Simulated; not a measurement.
# Density of states and valence spectrum of square MgCl₂ monolayer compressed by 4 %

Square MgCl₂ monolayer compressed by 4 %, a = 3.776 Å in the plane. Calculated with the PBEsol functional (a plane-wave cutoff of 420 eV and 8 × 8 × 1 k-points). Each shell's density of states is weighted with its atomic cross section and broadened (Gaussian of 0.45 eV, Lorentzian of 0.1 eV growing by 0.05 eV per eV of depth). Atoms further below the surface count less.

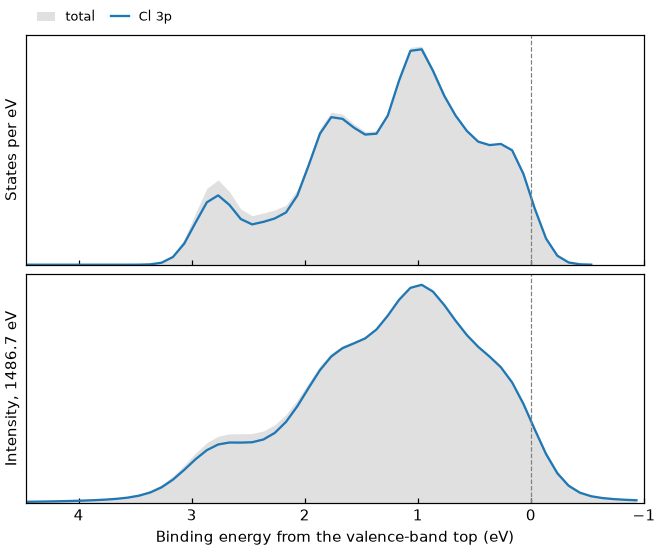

Nearly all filled states in the plot are Cl 3p, so the spectrum follows the density of states. In the plot the spectrum has its maximum at 1.0 eV (Cl 3p, 99 %). Another strong line lies outside the plot: Cl 3s at 12.8 eV.

The levels are Kohn–Sham ones, so measured peaks can lie elsewhere, and satellites and background are missing.

Cost of the run (SCF, states at listed k-points and DOS, PBEsol, MgCl2, 3 atoms, k-mesh 8×8×1, cutoff 420 eV): 9.3 s of wall time on 4 threads of Intel Xeon at 2.70GHz, shared host.
